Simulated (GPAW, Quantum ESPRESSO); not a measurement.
# O K-edge XANES of RbHO (Cmc2_1), part 3 of 6

Aim: the O K edge of RbHO (Cmc2_1) by two routes, a Lanczos recursion (XSpectra) and a sum over empty bands (GPAW), to see which features are robust.

Quantum ESPRESSO 7.5 and GPAW 26.7.0; core-hole supercells, plane-wave PAW LDA.

So far. Step 2 (The field without a hole (Quantum ESPRESSO)): The mesh shows a gap of 3.41 eV, so the hole is first treated in a charged cell, without the excited electron. Step 3 (Spectrum without a core hole, O atom 3 (Quantum …): Main maxima below 24 eV (height): 2.7 eV (1.07), 6.1 eV (1.78), 8.2 eV (1.64), 13.0 eV (0.83), 15.9 eV (0.89) and 21.4 eV (0.86). A K edge sees empty p states on the absorber.

### Step 8. Spectrum with FCH, O atom 3 (Quantum ESPRESSO)

Level of this step: X-ray absorption near-edge structure, plane-wave PAW LDA, one-electron final states by a Lanczos continued fraction (Quantum ESPRESSO).

The Lanczos recursion gives the spectrum without computing empty bands; each polarisation needs a run of its own on the full k mesh. xe0 is set between filled and empty states, and states below it are cut. The file of filecore holds the core orbital, taken from the hole-free data set.

xspectra.in

```
&input_xspectra
   calculation='xanes_dipole', edge='K'
   prefix='x', outdir='tmp', xiabs=2, xe0=5.4521
   xonly_plot=.false., x_save_file='xanes.sav'
   xniter=3000, xcheck_conv=20, xerror=0.005
   xcoordcrys=.false., xepsilon(1)=1, xepsilon(2)=0, xepsilon(3)=0
/
&plot
   xnepoint=413, xemin=-10, xemax=45, terminator=.true., cut_occ_states=.true.
   xgamma=0.4
/
&pseudos
   filecore='../O.wfc'
/
&cut_occ
   cut_desmooth=0.1, cut_stepl=0.05, cut_stepu=0.05, cut_ierror=1e-5
/
4 4 4 0 0 0
```

xspectra_1.in, as its differences from xspectra.in of step 8:

```diff
@@ -5,3 +5,3 @@
    xniter=3000, xcheck_conv=20, xerror=0.005
-   xcoordcrys=.false., xepsilon(1)=1, xepsilon(2)=0, xepsilon(3)=0
+   xcoordcrys=.false., xepsilon(1)=0, xepsilon(2)=1, xepsilon(3)=0
 /
```

xspectra_2.in, as its differences from xspectra_1.in of step 8:

```diff
@@ -5,3 +5,3 @@
    xniter=3000, xcheck_conv=20, xerror=0.005
-   xcoordcrys=.false., xepsilon(1)=0, xepsilon(2)=1, xepsilon(3)=0
+   xcoordcrys=.false., xepsilon(1)=0, xepsilon(2)=0, xepsilon(3)=1
 /
```

Launch:

```console
$ OMP_NUM_THREADS=1 mpirun --oversubscribe --bind-to none -np 4 xspectra.x -nk 4 -in xspectra.in > xspectra.out
```

Log:

```text
     [... banner and references ...]
Reading input_file

     calculation: xanes_dipole

     xepsilon  [cartesian coordinates]:   1.000000   0.000000   0.000000

     xonly_plot: FALSE
        => complete calculation: Lanczos + spectrum plot

     filecore (core-wavefunction file): ../O.wfc

     main plot parameters:
        cut_occ_states: TRUE
        gamma_mode:  constant
        -> using xgamma [eV]:  0.40
        xemin [eV]: -10.00
        xemax [eV]:  45.00
        xnepoint:  413
        xe0 [eV]:   5.452100 (energy zero read in input file)

     WARNING: variable ef_r is obsolete

                      Reading SCF save directory: x.save

     tmp/x.save/

     Exchange-correlation= PZ
                           (   1   1   0   0   0   0   0)

     G-vector sticks info

                           Getting the Fermi energy

     From SCF save directory:
        ehomo [eV]:    4.0292 (highest occupied level)
        elumo [eV]:    6.8749 (lowest occupied level)
        ef    [eV]:    4.0292

     -> ef (in eV) will be written in x_save_file

                           Energy zero of the spectrum

     -> ef will NOT be used as energy zero of the spectrum
       (because xe0 read in input file)

     G-vector sticks info

     bravais-lattice index     =            0
     lattice parameter (alat)  =      10.9106  a.u.
     unit-cell volume          =    1259.8902 (a.u.)^3
     number of atoms/cell      =           12
     number of atomic types    =            4
     number of electrons       =        64.00
     number of Kohn-Sham states=           36
     kinetic-energy cutoff     =      50.0000  Ry
     charge density cutoff     =     360.0000  Ry
     Exchange-correlation= PZ
                           (   1   1   0   0   0   0   0)

     celldm(1)=  10.910575  celldm(2)=   0.000000  celldm(3)=   0.000000
     celldm(4)=   0.000000  celldm(5)=   0.000000  celldm(6)=   0.000000

     crystal axes: (cart. coord. in units of alat)
               a(1) = (   0.356604  -0.934256   0.000000 )
               a(2) = (   0.713207   0.000000   0.727911 )
               a(3) = (  -0.713207   0.000000   0.727911 )

     reciprocal axes: (cart. coord. in units 2 pi/alat)
               b(1) = (  0.000000 -1.070371  0.000000 )
               b(2) = (  0.701059  0.267593  0.686897 )
               b(3) = ( -0.701059 -0.267593  0.686897 )

     PseudoPot. #1 for Rb:     Pseudo is Projector augmented-wave + core cor, Zval =  9.0

     ../pp/O.lda-n-kjpaw-1sch.UPF
     Pseudo is Projector augmented-wave + core cor, Zval =  7.0
     Shape of augmentation charge: PSQ
     Using radial grid of 1095 points,  4 beta functions with:
                l(1) =   0
                l(2) =   0
                l(3) =   1
                l(4) =   1
     Q(r) pseudized with 0 coefficients

     ../pp/O.lda-n-kjpaw.UPF
     Pseudo is Projector augmented-wave + core cor, Zval =  6.0
     Shape of augmentation charge: PSQ
     Using radial grid of 1095 points,  4 beta functions with:
                l(1) =   0
                l(2) =   0
                l(3) =   1
                l(4) =   1
     Q(r) pseudized with 0 coefficients

     ../pp/H.lda-n-kjpaw.UPF
     Pseudo is Projector augmented-wave, Zval =  1.0
     Shape of augmentation charge: PSQ
     Using radial grid of  929 points,  2 beta functions with:
                l(1) =   0
                l(2) =   0
     Q(r) pseudized with 0 coefficients

     atomic species   valence    mass     pseudopotential
     Rb                9.00     1.00000     Rb( 1.00)
     O0                7.00     1.00000     O ( 1.00)
     O                 6.00     1.00000     O ( 1.00)
     H                 1.00     1.00000     H ( 1.00)

     No symmetry found

   Cartesian axes

     site n.     atom                  positions (alat units)
         1        Rb     tau(   1) = (   0.7132072  -0.6760087   0.5539839  )
         2        Rb     tau(   2) = (  -0.0000000  -0.6760087   0.5539839  )
         3        Rb     tau(   3) = (  -0.3566036  -0.2582471   0.9179395  )
[...]
k(    4) = (  -0.5257939  -0.2006945   0.5151728), wk =   0.0312500
        k(    5) = (   0.1752646   0.0668982   0.1717243), wk =   0.0312500
[...]
k(   62) = (   0.3505293  -0.6689817   0.6868971), wk =   0.0312500
        k(   63) = (   0.1752646  -0.7358798   0.8586214), wk =   0.0312500
        k(   64) = (  -0.0000000  -0.8027780   1.0303456), wk =   0.0312500

     Dense  grid:   145293 G-vectors     FFT dimensions: (  72,  72,  72)

     Smooth grid:    60159 G-vectors     FFT dimensions: (  50,  54,  54)

     The potential is recalculated from file :
     tmp/x.save/charge-density

     Starting wfcs are   52 atomic wfcs
     Checking if some PAW data can be deallocated...

               Reading core wavefunction file for the absorbing atom

     ../O.wfc successfully read

                              Attributing the PAW radii
                     for the absorbing atom [units: Bohr radius]

        PAW proj 1: r_paw(l= 0)= 1.95  (1.5*r_cut)
        PAW proj 2: r_paw(l= 0)= 1.95  (1.5*r_cut)
        PAW proj 3: r_paw(l= 1)= 2.03  (1.5*r_cut)
        PAW proj 4: r_paw(l= 1)= 2.03  (1.5*r_cut)

        NB: The calculation will not necessary use all these r_paw values.
            - For a edge in the electric-dipole approximation,
              only the r_paw(l=1) values are used.
            - For a K edge in the electric-quadrupole approximation,
              only the r_paw(l=2) values are used.

            - For a L2 or L3 edge in the electric-quadrupole approximation,

              all projectors (s, p and d) are used.

     init_gipaw_1: projectors nearly linearly dependent:
     ntyp =  4, l/n1/n2 =  0 2 1  0.99769426

                          Starting XANES calculation
                     in the electric dipole approximation

     Method of calculation based on the Lanczos recursion algorithm
        - STEP 1: Construction of a kpoint-dependent Lanczos basis,
          in which the Hamiltonian is tridiagonal (each 'iter'
          corresponds to the calculation of one more Lanczos vector)
        - STEP 2: Calculation of the cross-section as a continued fraction
          averaged over the k-points.

     ... Begin STEP 1 ...

        Radial transition matrix element(s) used in the calculation of the
        initial vector of the Lanczos basis (|tilde{phi}_abs> normalized)
        | For PAW proj. (l=1) #1: radial matrix element =   0.161351071
        | For PAW proj. (l=1) #2: radial matrix element =   0.207521030

NB: the    16 k-point are not all listed below because npool=  4
        |-------------------------------------------------------------
        ! k-point #     1:  ( 0.0000,  0.0000,  0.0000),  0.0312,   1
        |-------------------------------------------------------------
 okvan= T
        |   Norm of the initial Lanczos vector: 0.11107929E+00
        |   Estimated error at iter     20:   1.00469088
        |   Estimated error at iter     40:   0.46318370
        |   Estimated error at iter     60:   0.07264421
        |   Estimated error at iter     80:   0.09586878
        |   Estimated error at iter    100:   0.07004771
[...]
!   => CONVERGED at iter    300 with error=  0.00341774
        |-------------------------------------------------------------
        ! k-point #     2:  (-0.1753, -0.0669,  0.1717),  0.0312,   1
        |-------------------------------------------------------------
 okvan= T
        |   Norm of the initial Lanczos vector: 0.11107731E+00
[...]
!   => CONVERGED at iter    340 with error=  0.00387537
        |-------------------------------------------------------------
     [... 13 further k-points ...]
        ! k-point #    16:  (-0.0000, -0.0000,  1.0303),  0.0312,   1
        |-------------------------------------------------------------
 okvan= T
        |   Norm of the initial Lanczos vector: 0.11106937E+00
[...]
|   Estimated error at iter    360:   0.00670843
        |   Estimated error at iter    380:   0.00828253
        |   Estimated error at iter    400:   0.00676254
        !   => CONVERGED at iter    420 with error=  0.00313645

     Results of STEP 1 successfully written in x_save_file
     x_save_file name:
     ->  xanes.sav
     x_save_file version:  2

     ... End STEP 1 ...

     ... Begin STEP 2 ...

     The spectrum is calculated using the following parameters:
        xe0 [eV]:    5.4521
        the occupied states are elimintate from the spectrum
        xemin [eV]: -10.00
        xemax [eV]:  45.00
        xnepoint:  413
        constant broadening parameter [eV]:    0.400
        Core level energy [eV]:  -543.1
         (from electron binding energy of neutral atoms in X-ray data booklet)

     Cross-section successfully written in xanes.dat

     ... End STEP 2 ...

                                END JOB XSpectra
```

Wall time 2.2 min (4 MPI ranks of Arm Neoverse V2, shared host); peak memory 0.2 GiB; 8.7 min of CPU time.

The O K spectrum, O atom 3, full core hole (charged cell) (energy from the lowest empty level; intensity scaled to a mean of 1 over the first 20 eV; the points at xe0, where the cut of filled states can leave a spike, are interpolated; polarised curves are means over the symmetry-equivalent atoms):

| E (eV) | isotropic | ε ∥ x | ε ∥ y | ε ∥ z |
| --- | --- | --- | --- | --- |
| -2.0 | 0.05 | 0.04 | 0.06 | 0.06 |
| -0.5 | 0.11 | 0.07 | 0.13 | 0.12 |
| 1.0 | 0.44 | 0.26 | 0.55 | 0.52 |
| 2.5 | 2.05 | 1.42 | 2.79 | 1.95 |
| 4.0 | 1.73 | 1.47 | 1.52 | 2.19 |
| 5.5 | 1.97 | 1.49 | 2.14 | 2.27 |
| 7.0 | 1.29 | 0.69 | 1.43 | 1.76 |
| 8.5 | 1.07 | 0.81 | 1.34 | 1.05 |
| 10.0 | 0.63 | 0.45 | 0.85 | 0.58 |
| 11.5 | 0.62 | 0.64 | 0.70 | 0.53 |
| 13.0 | 0.70 | 0.59 | 0.84 | 0.67 |
| 14.5 | 0.65 | 0.77 | 0.46 | 0.70 |
| 16.0 | 0.84 | 1.27 | 0.65 | 0.61 |
| 17.5 | 0.67 | 0.81 | 0.64 | 0.56 |
| 19.0 | 0.80 | 0.91 | 0.82 | 0.68 |
| 20.5 | 0.87 | 0.69 | 1.00 | 0.91 |
| 22.0 | 0.91 | 0.73 | 0.95 | 1.04 |
| 23.5 | 0.83 | 0.65 | 0.81 | 1.03 |
| 25.0 | 0.75 | 0.63 | 0.74 | 0.89 |
| 26.5 | 0.85 | 0.77 | 0.95 | 0.83 |
| 28.0 | 0.77 | 0.73 | 0.81 | 0.76 |
| 29.5 | 0.72 | 0.74 | 0.78 | 0.63 |
| 31.0 | 0.62 | 0.58 | 0.73 | 0.55 |

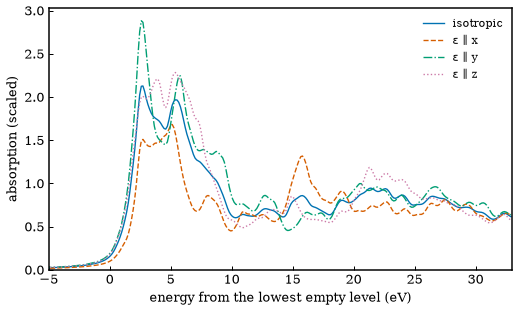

The O K edge, O atom 3, full core hole (charged cell): main maxima at 2.7, 5.4 and 21.4 eV.

Main maxima below 24 eV (height): 2.7 eV (2.13), 5.4 eV (1.97), 12.7 eV (0.71), 15.8 eV (0.86) and 21.4 eV (0.95). 

The hole costs E(hole) − E(ground) = 527.79 eV, and the lowest empty level of the hole cell lies at 6.87 eV, which puts the zero at 534.67 eV. One term is added: -8.83 eV, since the hole is spin-paired here and a spin-polarised one costs that much less in the free atom (computed apart). The photon energy is then 525.84 eV. The functional and the charged cell's background leave an error in such absolute values: in the free atom LDA prices this hole 4.1 eV below PBE (computed apart), and PBE is itself good to a few eV.

### Step 9. Another broadening

The final state's lifetime shortens with energy, so measured features broaden above the edge; the saved Lanczos coefficients are redrawn with a width that grows.

xspectra_plot.in

```
&input_xspectra
   calculation='xanes_dipole', edge='K'
   prefix='x', outdir='tmp', xiabs=2, xe0=5.4521
   xonly_plot=.true., x_save_file='xanes.sav'
   xniter=3000, xcheck_conv=20, xerror=0.005
   xcoordcrys=.false., xepsilon(1)=1, xepsilon(2)=0, xepsilon(3)=0
/
&plot
   xnepoint=413, xemin=-10, xemax=45, terminator=.true., cut_occ_states=.true.
   gamma_mode='variable', gamma_energy(1)=4, gamma_energy(2)=25, gamma_value(1)=0.3, gamma_value(2)=2.5
/
&pseudos
   filecore='../O.wfc'
/
&cut_occ
   cut_desmooth=0.1, cut_stepl=0.05, cut_stepu=0.05, cut_ierror=1e-5
/
4 4 4 0 0 0
```

Launch:

```console
$ OMP_NUM_THREADS=1 xspectra.x -in xspectra_plot.in > xspectra_plot.out
```

Log:

```text
     [... banner and references ...]
Reading input_file
     -------------------------------------------------------------------------

     calculation: xanes_dipole

     xonly_plot: TRUE
        => only the spectrum plot

     main plot parameters:
        cut_occ_states: TRUE
        gamma_mode:  variable
        -> first, constant up to point ( 4.00, 0.30) [eV]
        -> then, linear up to point (25.00, 2.50) [eV]
        -> finally, constant up to xemax
        xemin [eV]: -10.00
        xemax [eV]:  45.00
        xnepoint:  413
[...]
xemin [eV]: -10.00
        xemax [eV]:  45.00
        xnepoint:  413
        energy-dependent broadening parameter:
         -> first, constant up to point ( 4.00, 0.30) [eV]
         -> then, linear up to point (25.00, 2.50) [eV]
         -> finally, constant up to xemax
        Core level energy [eV]:  -543.1
         (from electron binding energy of neutral atoms in X-ray data booklet)

     Cross-section successfully written in xanes.dat

     -------------------------------------------------------------------------
                                END JOB XSpectra
     -------------------------------------------------------------------------
[key lines of the parts left out:]
Fermi level [eV]:   4.0292
```

Run time: 3.4 s. Hardware: 1 MPI rank; peak memory 0.05 GiB.

With a Lorentzian half width 0.3 eV up to 4 eV, rising linearly to 2.5 eV at 25 eV (counted from xe0, 1.4 eV below the zero used here), the maxima are 2.6 eV (2.34), 5.4 eV (1.82) and 21.7 eV (0.80).

### Step 10. Supercell with XCH, O atom 3 (Quantum ESPRESSO)

The holes are 5.8 Å apart. The excited electron is kept in the cell, where it fills the lowest empty states and screens the hole.

Changed against the first core-hole run: core hole to XCH.

scf.in

```
&control
   calculation='scf', prefix='x', pseudo_dir='../pp', outdir='tmp', tprnfor=.true.
/
&system
   ibrav=0, nat=12, ntyp=4, nbnd=40
   ecutwfc=50, ecutrho=360
   occupations='smearing', smearing='gaussian', degauss=0.003
/
&electrons
   conv_thr=1.2e-07, electron_maxstep=120
   mixing_beta=0.5
/
ATOMIC_SPECIES
Rb 1.0 Rb.lda-spn-kjpaw.UPF
O0 1.0 O.lda-n-kjpaw-1sch.UPF
O 1.0 O.lda-n-kjpaw.UPF
H 1.0 H.lda-n-kjpaw.UPF
CELL_PARAMETERS angstrom
  2.05889630 -5.39404481 0.00000000
  4.11779260 0.00000000 4.20268733
  -4.11779260 0.00000000 4.20268733
ATOMIC_POSITIONS crystal
Rb   0.72357984 0.69963499 0.06142491
Rb   0.72357984 0.19963499 0.56142491
Rb   0.27642016 0.31142491 0.94963499
Rb   0.27642016 0.81142491 0.44963499
O0   0.19641820 0.81966538 0.91787447
O    0.19641820 0.31966538 0.41787448
O    0.80358180 0.16787447 0.06966538
O    0.80358180 0.66787447 0.56966538
H    0.06449670 0.93227196 0.96452030
H    0.06449670 0.43227196 0.46452031
H    0.93550330 0.21452030 0.18227196
H    0.93550330 0.71452030 0.68227196
K_POINTS automatic
4 3 3 0 0 0
```

Launch:

```console
$ OMP_NUM_THREADS=1 mpirun --oversubscribe --bind-to none -np 4 pw.x -nk 4 -in scf.in > scf.out
```

Log:

```text
     [... banner and references ...]
[banner, memory and clock lines left out]
G-vector sticks info

     bravais-lattice index     =            0
     lattice parameter (alat)  =      10.9106  a.u.
     unit-cell volume          =    1259.8902 (a.u.)^3
     number of atoms/cell      =           12
     number of atomic types    =            4
     number of electrons       =        65.00
     number of Kohn-Sham states=           40
     kinetic-energy cutoff     =      50.0000  Ry
     charge density cutoff     =     360.0000  Ry
     scf convergence threshold =      1.2E-07
     mixing beta               =       0.5000
     number of iterations used =            8  plain     mixing
     Exchange-correlation= SLA  PZ   NOGX NOGC
                           (   1   1   0   0   0   0   0)

     celldm(1)=  10.910575  celldm(2)=   0.000000  celldm(3)=   0.000000
     celldm(4)=   0.000000  celldm(5)=   0.000000  celldm(6)=   0.000000

     crystal axes: (cart. coord. in units of alat)
               a(1) = (   0.356604  -0.934256   0.000000 )
               a(2) = (   0.713207   0.000000   0.727911 )
               a(3) = (  -0.713207   0.000000   0.727911 )

     reciprocal axes: (cart. coord. in units 2 pi/alat)
               b(1) = (  0.000000 -1.070371  0.000000 )
               b(2) = (  0.701059  0.267593  0.686897 )
               b(3) = ( -0.701059 -0.267593  0.686897 )

     PseudoPot. #1 for Rb:     Pseudo is Projector augmented-wave + core cor, Zval =  9.0

     ../pp/O.lda-n-kjpaw-1sch.UPF
     Pseudo is Projector augmented-wave + core cor, Zval =  7.0
     Shape of augmentation charge: PSQ
[...]
estimated scf accuracy    <       0.00000075 Ry

     iteration # 12     ecut=    50.00 Ry     beta= 0.50
     Davidson diagonalization with overlap
     ethr =  2.70E-10,  avg # of iterations =  4.1

     End of self-consistent calculation

          k = 0.0000 0.0000 0.0000 (  7543 PWs)   bands (ev):

   -21.2885 -21.1796 -21.1026 -20.8390 -18.2014 -12.7596 -12.6485 -12.2236
    -6.2881  -5.9807  -5.9133  -5.5908  -5.5202  -5.4813  -5.3070  -5.1508
    -5.0761  -4.9775  -4.8580  -4.8243  -4.4043  -2.1203  -1.8925  -0.0278
     0.1092   0.3294   3.0740   3.4407   3.4542   3.5100   3.6871   3.8128
     6.7199   8.7610   9.3620   9.5105  10.0524  10.3498  10.4482  10.7507

     [... bands of 18 further k-points ...]

     the Fermi energy is     8.4295 ev

!    total energy              =   -1109.27572051 Ry
     total all-electron energy =    -24385.749628 Ry
     estimated scf accuracy    <       0.00000007 Ry
     smearing contrib. (-TS)   =      -0.00020709 Ry
     internal energy E=F+TS    =   -1109.27551342 Ry

     The total energy is F=E-TS. E is the sum of the following terms:
     one-electron contribution =     -99.08591759 Ry
     hartree contribution      =      82.44399497 Ry
     xc contribution           =    -111.47911949 Ry
     ewald contribution        =    -251.27898844 Ry
     one-center paw contrib.   =    -729.87548288 Ry

     convergence has been achieved in  12 iterations

     Forces acting on atoms (cartesian axes, Ry/au):

     atom    1 type  1   force =    -0.00867597   -0.00602893    0.00265483
     atom    2 type  1   force =     0.00842475    0.01220792    0.00167187
     atom    3 type  1   force =     0.00016241   -0.00659856    0.00217129
[...]
atom   11 type  4   force =    -0.00043897   -0.02565579    0.02811158
     atom   12 type  4   force =     0.00000082   -0.00360592    0.00385270

     Total force =     0.132083     Total SCF correction =     0.000223

     XML data file, charge density, pseudopotentials, collected wavefunctions
```

The job ended after 43 s (4 MPI ranks; peak memory 0.28 GiB; 2.9 min of CPU time).

Energy with the hole: -331785.026 eV, cores included.

### Step 11. Excitation energy, O atom 3 (Quantum ESPRESSO)

With the excited electron kept in the cell the system stays neutral, and the energy difference is an excitation energy by itself. In a small cell that electron takes up a good share of the lowest empty band, or all of one, which shifts the value from the true onset.

The total-energy difference is 535.75 eV. With the free-atom term of -8.83 eV for this edge, the photon energy is 526.92 eV.

[end of part 3 of 6]

[Banner, clock and machine lines of the logs are left out without a mark of their own.]

[Logs are printed without paths, hosts, clocks, repeated set-up lines and the standing remarks that a program may print on its own settings, such as how far it seeks lower states.]

[Hosts, paths, dates, database ids (printed as entryN), source tags and the programs' standing remarks are cut or masked in the printed files.]

[Lists of maxima count a maximum above −3 eV only where it reaches 4 % of the highest in the window and stands out from its surroundings by 2 % of it (1.5 % where it reaches 55 %); shoulders and weaker maxima are passed over, and of the rest the first, up to two pre-edge ones and the few strongest are named.]
